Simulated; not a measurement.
# Ag on the Ca site in CaO: how the atoms around it move

Ag on the Ca site in CaO, a crystal with space group Fm3̄m: charge state +1, in a supercell of 54 atoms whose total spin moment was set to 2 μB. The atoms were relaxed with r²SCAN.

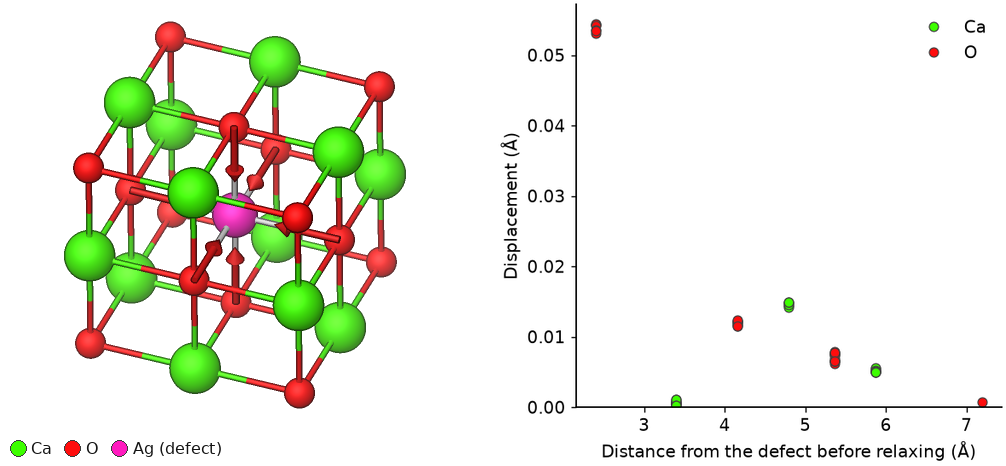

Left: the surroundings of the defect before relaxing, with arrows 28 times as long as the displacements. Right: how far each other atom moves.

The nearest neighbours of the Ag atom are six O. Their distance from it shrinks from 2.40 to 2.34 Å on average. The largest displacement of another atom is 0.05 Å; beyond 5.1 Å, half the shortest distance between a defect and its periodic image, no atom moves by more than 0.01 Å.

Run time: 85 s on 4 threads of Intel Xeon 6975P-C (Granite Rapids), shared host (relaxation of atoms, r2SCAN, spin-polarised, Ca26AgO27, 54 atoms, charge +1, k-mesh 1×1×1, cutoff 500 eV).
